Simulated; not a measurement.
# A series of single points on SrAlSi

System: SrAlSi (3 atoms in the cell).
Method: DFT PBEsol, scalar-relativistic, plane waves, PAW, no spin polarisation.

The 7 runs differ only in the geometry, by a strain of the cell at fixed fractional positions. Against run 4, the strain is εxx = η and εyy = η. The structure derives from a Materials Project entry.

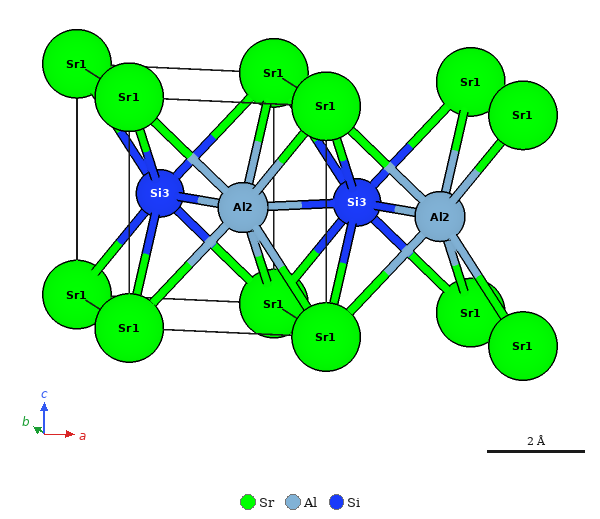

Figure 1. The structure of run 4 (ball-and-stick view of the cell of the calculation, repeated 2 × 1 × 1, seen slightly off an axis; atoms are numbered from 1 in the order of the input).

**Input of run 4**
```yaml
crystal:
  lattice:
    - [4.2418231582, 0.0, 0.0]
    - [-2.1209115791, 3.6735266134, 0.0]
    - [0.0, 0.0, 4.8677]
  atoms:
    - { symbol: Sr, position: [0.0, 0.0, 0.0] }
    - { symbol: Al, position: [0.6666666667, 0.3333333333, 0.5] }
    - { symbol: Si, position: [0.3333333333, 0.6666666667, 0.5] }
basis:
  ecutwfc: 420
kpoints:
  mp_grid: { grid: [12, 12, 8] }
hamiltonian:
  xc: pbesol
  pseudopotentials: { kind: paw }
scf:
  occupations: { method: gaussian, width: 0.15 }
output:
  forces: true
  stress: true
  eigenvalues: true
```

Command:
```bash
dft run input.yaml --threads 1 --pin off --max-ram 2048MiB --backend cpu --events-out ev --progress --plain --runs-dir out
```

Lattice vectors (Å) and fractional positions of run 4:
```
   4.241823    0.000000    0.000000
  -2.120912    3.673527    0.000000
   0.000000    0.000000    4.867700
Sr  0.000000  0.000000  0.000000
Al  0.666667  0.333333  0.500000
Si  0.333333  0.666667  0.500000
```

Run 5 differs from it as follows:
```diff
-    - [4.2418231582, 0.0, 0.0]
-    - [-2.1209115791, 3.6735266134, 0.0]
+    - [4.3408, 0.0, 0.0]
+    - [-2.1704, 3.7592430727, 0.0]
```

**Results, with one run withheld**

```tsv
run	strain parameter η (%)	free energy per atom, from the lowest run given (meV)	pressure (GPa)
1	−6.9999	145.28	11.10
2	−4.6660	55.10	5.82
3	−2.3344	9.26	1.62
4	0.0000	0.00	−1.67
5	2.3334	?	?
6	4.6673	65.18	−6.08
7	7.0012	127.82	−7.39
```

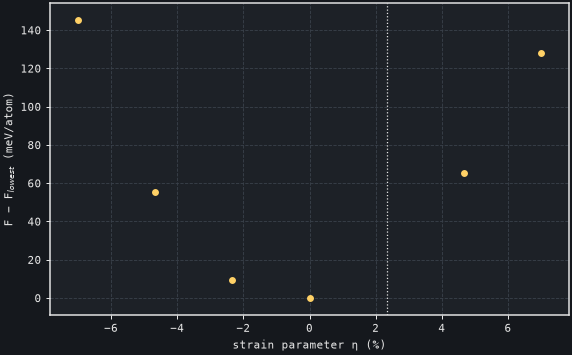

Figure 2. Free energy per atom of the runs given; the dotted line marks run 5.

What should run 5 give?

A cubic polynomial in the coordinate, fitted to the 6 runs given, misses them by at most 0.35 meV per atom. With x = η + 0.3886, it reads F = −0.99262 + 0.71708 x + 2.8886 x² − 0.085151 x³ (meV per atom). At run 5 it gives 20.64 meV per atom, and the run itself gives 20.68. The fit has its minimum at η = −0.5120 %.

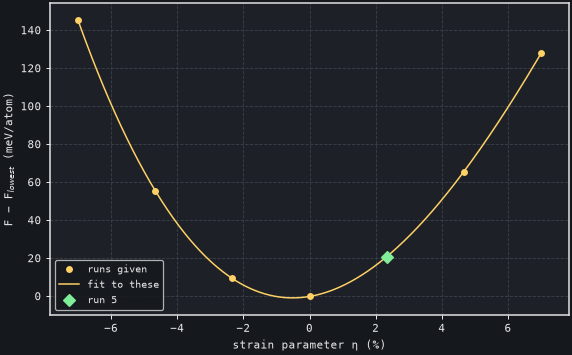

Figure 3. The fit and the withheld run.

**Output, shortened to warnings, some set-up lines, iterations and results (run 5)**
```
Basis set: ecut = 420 eV, 1547 PW (Γ), exchange–correlation on 60×60×72 points (8 copies of the dense FFT grid, shifted against one another)
Symmetry: 12 space group operations
k-points: 95 of 1152 (time reversal used)
Initial density: superposition of atomic densities (neutral atoms: chi_scale 0, normalization atom), corrected by the library's trained network
[...]
SCF iter   1: F=—  HF=-4639.427116 eV  |F-HF|=—  |Δ(HF+E_count)|=         —  Δρ=4.34e-3  dr2=4.58e-2  ethr=1.77e-3  ⟨swp⟩=6.7  Hψ=9110  notcnv=0
SCF iter   2: F=—  HF=-4639.418790 eV  |F-HF|=—  |Δ(HF+E_count)|=   8.33e-3  Δρ=2.74e-3  dr2=2.00e-2  ethr=2.70e-4  ⟨swp⟩=1.0  Hψ=1998  notcnv=0
SCF iter   3: F=—  HF=-4639.414090 eV  |F-HF|=—  |Δ(HF+E_count)|=   4.70e-3  Δρ=8.67e-4  dr2=1.98e-3  ethr=1.18e-4  ⟨swp⟩=2.0  Hψ=1609  notcnv=0  defer=1
SCF iter   4: F=—  HF=-4639.413372 eV  |F-HF|=—  |Δ(HF+E_count)|=   7.18e-4  Δρ=2.35e-4  dr2=5.53e-5  ethr=1.16e-5  ⟨swp⟩=2.0  Hψ=1623  notcnv=0  defer=1
SCF iter   5: F=—  HF=-4639.413355 eV  |F-HF|=—  |Δ(HF+E_count)|=   1.73e-5  Δρ=8.21e-5  dr2=1.90e-5  ethr=3.25e-7  ⟨swp⟩=2.1  Hψ=1695  notcnv=0  defer=1
SCF iter   6: F=—  HF=-4639.413349 eV  |F-HF|=—  |Δ(HF+E_count)|=   5.55e-6  Δρ=1.89e-5  dr2=9.50e-7  ethr=1.11e-7  ⟨swp⟩=2.0  Hψ=1529  notcnv=0  defer=1
SCF iter   7: F=-4639.413349 eV  HF=-4639.413349 eV  |F-HF|=2.52e-8  |Δ(HF+E_count)|=   2.54e-7  Δρ=3.70e-6  dr2=3.24e-8  ethr=5.88e-10  ⟨swp⟩=5.8  Hψ=7372  notcnv=0
SCF 1 converged in 7 iterations: F = -4639.413349 eV  dr2 = 3.24e-8
SCF converged after 7 iterations
Free energy (F): -4639.413349 eV
Harris-Foulkes:  -4639.413349 eV  (|F-HF|=2.52e-8)
Internal energy: -4639.398867 eV  (E = F + TS)
E sigma→0 (E₀):  -4639.406108 eV
Entropy (-TS):   -0.014481 eV (-4.827 meV/atom)
Fermi energy:    6.676265 eV
--- Per-component energies (eV) ---
  E_band       = -98.054795
  E_kinetic    = 304.322680
  E_local      = -724.788679  (includes V_loc(G=0)·N_el)
  E_nonlocal   = 238.881429
  E_hartree    = 182.957211
  E_xc         = -263.696028
  E_vxc        = -234.874980  (∫ρ·V_xc dr)
  E_paw        = -3597.967699  (= ΣΔE_a)
  E_vpaw       = -47.508425  (= ΣTr[D̂ρ^β])
  E_aug_tail   = 0.000003  (compensation charges beyond the density's cutoff)
  E_ewald      = -779.292831
  E_core_change = 0.185047  (= ΣΔE_core)
  E_smearing   = -0.014481  (= −TS)
  E_closure    = 0.000000  (closes the sum)
  Σ components = -4639.413349   (vs F -4639.413349, Δ=0.00e0)
--- Forces (eV/Å), atoms counted from 1 ---
  atom   1  Sr     0.00000000    -0.00000000     0.00000000
  atom   2  Al     0.00000000     0.00000000     0.00000000
  atom   3  Si    -0.00000000    -0.00000000     0.00000000
  max |Σ_I F_I| component: 1.30e-16 eV/Å
--- Stress (GPa, compression-positive) ---
       -4.455317       0.000000       0.000000
        0.000000      -4.455317       0.000000
        0.000000       0.000000      -3.716939
  P = ⅓ Tr σ = -4.2092 GPa (-42.092 kbar)
```

Run times: 7 timed runs behind this (PBEsol single point; inputs of 3 atoms) took 14 to 23 s of wall time each (median 18 s), on one thread of Arm Neoverse N1. The hosts were shared, so the times are rough. The program was a development build.
